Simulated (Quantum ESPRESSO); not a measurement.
The system is CsBr, space group Pm-3m.

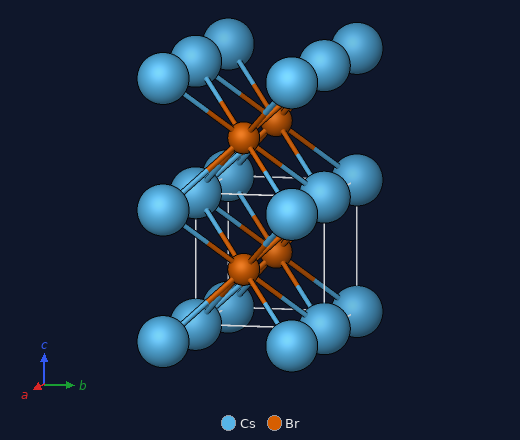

The structure (caesium blue, bromine orange). 2×1×2 cells are drawn. Some periodic images of atoms are drawn too.

Symmetry: Pm-3m, No. 221, cubic system. Conventional cell: a = 4.286 Å, b = 4.286 Å, c = 4.286 Å, α = 90.00°, β = 90.00°, γ = 90.00°. Nearest to Cs lie 8 Br at 3.71 Å. Br has 8 Cs at 3.71 Å nearest. Farther neighbours and most contacts between anions are not listed.

```xyz
2
Lattice="4.2860 0.0000 0.0000 0.0000 4.2860 0.0000 0.0000 0.0000 4.2860" Properties=species:S:1:pos:R:3 pbc="T T T"
Cs    0.0000    0.0000    0.0000
Br    2.1430    2.1430    2.1430
```

Computed with Quantum ESPRESSO 7.5: DFT LDA, scalar-relativistic, plane waves, PseudoDojo norm-conserving pseudopotentials. Run with cutoff 48 Ry, 6×6×6 k-mesh, fixed occupations, acoustic sum rule “simple”. The continuum model cannot tell whether a carrier traps itself on a few atoms, as holes do in many halides and oxides. Semilocal functionals usually give gaps that are too small, and light masses that are too light along with them. Spin–orbit coupling is left out, which can shift and split bands of the heavier elements.

Each mode apart, no LO-TO term.

The database entry behind the starting cell differs from later determinations by our own check (0.1 to 0.3 % short, probably kX units), so it need not match the best structure at ambient conditions.

**Question.** Predict the infrared spectrum.

2 atoms give 3 optical modes at Γ; symmetry groups them and decides which can show, and 1 distinct line is stronger than 1 % of the strongest. The crystal has an inversion centre, so only odd (u) modes absorb infrared light. The strongest infrared line lies at 58 cm⁻¹ (T_1u G_15 G_4- I).

Lines of the infrared spectrum (strongest = 100):

| position (cm⁻¹) | lines merged | label | IR intensity, relative |
| --- | --- | --- | --- |
| 58 | 3 | T_1u G_15 G_4- I | 100 |

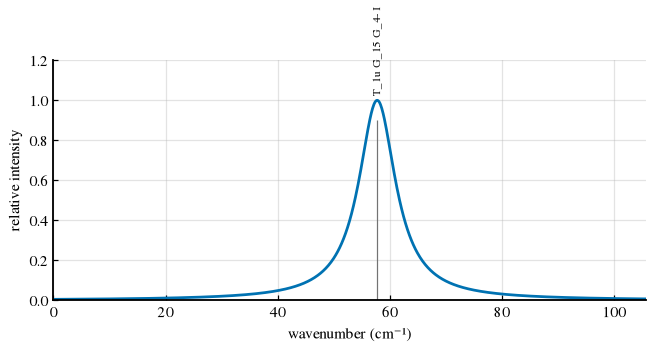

The infrared spectrum, broadened with Lorentzians of width 8 cm⁻¹; bars mark the lines.

Measured cost of this study's runs, whether or not they are used above (CsBr, 2 atoms), on shared hosts:

| program | run | level | k-mesh | cutoff | dense mesh | hardware | runs | wall time |
| --- | --- | --- | --- | --- | --- | --- | --- | --- |
| Quantum ESPRESSO's pw.x | SCF | LDA | 4×4×4 to 6×6×6 | 29 Ry to 48 Ry | – | 4 MPI ranks of Intel Xeon Platinum 8259CL at 2.50GHz (Skylake/Cascade Lake) | 11 | 4.3 to 9.1 s each |
| Quantum ESPRESSO's pw.x | states at fixed density | LDA | 14×14×14 to 16×16×16 | 29 Ry to 48 Ry | 14×14×14 to 16×16×16 | 4 MPI ranks of Intel Xeon Platinum 8259CL at 2.50GHz (Skylake/Cascade Lake) | 4 | 18 to 59 s each |
| Quantum ESPRESSO's pw.x | bands at fixed density | LDA | – | 29 Ry to 48 Ry | – | 4 MPI ranks of Intel Xeon Platinum 8259CL at 2.50GHz (Skylake/Cascade Lake) | 10 | 3 to 73 s each |
| Quantum ESPRESSO's ph.x | phonons by linear response | LDA | 6×6×6 | 48 Ry | – | 4 MPI ranks of Intel Xeon Platinum 8259CL at 2.50GHz (Skylake/Cascade Lake) | 1 | 83 s |
| Quantum ESPRESSO's dynmat.x | zone-centre modes, IR and Raman | LDA | 6×6×6 | 48 Ry | – | 1 thread of Intel Xeon Platinum 8259CL at 2.50GHz (Skylake/Cascade Lake) | 2 | 0.64 to 0.67 s each |
| Quantum ESPRESSO's pw.x | SCF | PBE | 4×4×4 to 6×6×6 | 45 Ry to 48 Ry | – | 4 MPI ranks of Intel Xeon Platinum 8259CL at 2.50GHz (Skylake/Cascade Lake) | 8 | 6 to 17 s each |
| Quantum ESPRESSO's pw.x | states at fixed density | PBE | 14×14×14 | 45 Ry to 48 Ry | 14×14×14 | 4 MPI ranks of Intel Xeon Platinum 8259CL at 2.50GHz (Skylake/Cascade Lake) | 2 | 33 to 44 s each |
| Quantum ESPRESSO's pw.x | bands at fixed density | PBE | – | 45 Ry to 48 Ry | – | 4 MPI ranks of Intel Xeon Platinum 8259CL at 2.50GHz (Skylake/Cascade Lake) | 8 | 2.9 to 71 s each |
| Quantum ESPRESSO's pw.x | SCF | PBEsol | 4×4×4 to 6×6×6 | 48 Ry | – | 4 MPI ranks of Intel Xeon Platinum 8259CL at 2.50GHz (Skylake/Cascade Lake) | 7 | 5.5 to 8.6 s each |
| Quantum ESPRESSO's pw.x | states at fixed density | PBEsol | 14×14×14 | 48 Ry | 14×14×14 | 4 MPI ranks of Intel Xeon Platinum 8259CL at 2.50GHz (Skylake/Cascade Lake) | 1 | 42 s |
| Quantum ESPRESSO's pw.x | bands at fixed density | PBEsol | – | 48 Ry | – | 4 MPI ranks of Intel Xeon Platinum 8259CL at 2.50GHz (Skylake/Cascade Lake) | 7 | 2.9 to 67 s each |
| Quantum ESPRESSO's pw.x | SCF | PBE, spin-orbit | 6×6×6 | 48 Ry | – | 4 MPI ranks of Intel Xeon Platinum 8259CL at 2.50GHz (Skylake/Cascade Lake) | 1 | 30 s |
| Quantum ESPRESSO's pw.x | states at fixed density | PBE, spin-orbit | 12×12×12 | 48 Ry | 12×12×12 | 4 MPI ranks of Intel Xeon Platinum 8259CL at 2.50GHz (Skylake/Cascade Lake) | 1 | 2.2 min |
| Quantum ESPRESSO's pw.x | bands at fixed density | PBE, spin-orbit | – | 48 Ry | – | 4 MPI ranks of Intel Xeon Platinum 8259CL at 2.50GHz (Skylake/Cascade Lake) | 1 | 5.1 min |
| Quantum ESPRESSO's pw.x | cell relaxation | LDA | 6×6×6 | 48 Ry | – | 4 MPI ranks of Intel Xeon Platinum 8259CL at 2.50GHz (Skylake/Cascade Lake) | 1 | 47 s |
| Quantum ESPRESSO's pw.x | SCF (altered settings) | LDA | 6×6×6 | 12 Ry | – | 4 MPI ranks of Intel Xeon Platinum 8259CL at 2.50GHz (Skylake/Cascade Lake) | 1 | 2.1 s |
| Quantum ESPRESSO's pw.x | states at fixed density (altered settings) | LDA | 14×14×14 | 12 Ry | 14×14×14 | 4 MPI ranks of Intel Xeon Platinum 8259CL at 2.50GHz (Skylake/Cascade Lake) | 1 | 5.1 s |
| Quantum ESPRESSO's pw.x | bands at fixed density (altered settings) | LDA | – | 12 Ry | – | 4 MPI ranks of Intel Xeon Platinum 8259CL at 2.50GHz (Skylake/Cascade Lake) | 1 | 7.4 s |

Each time is that of one step. Some steps read the files of earlier runs, which need not all be listed here.

[Launcher and loader lines and one remark on files are left out of these logs.]

[Logs are printed without paths, hosts, clocks, repeated set-up lines and the standing remarks that a program may print on its own settings, such as how far it seeks lower states.]

[Hosts, paths, dates, database ids (printed as entryN), source tags and the programs' standing remarks are cut or masked in the printed files.]
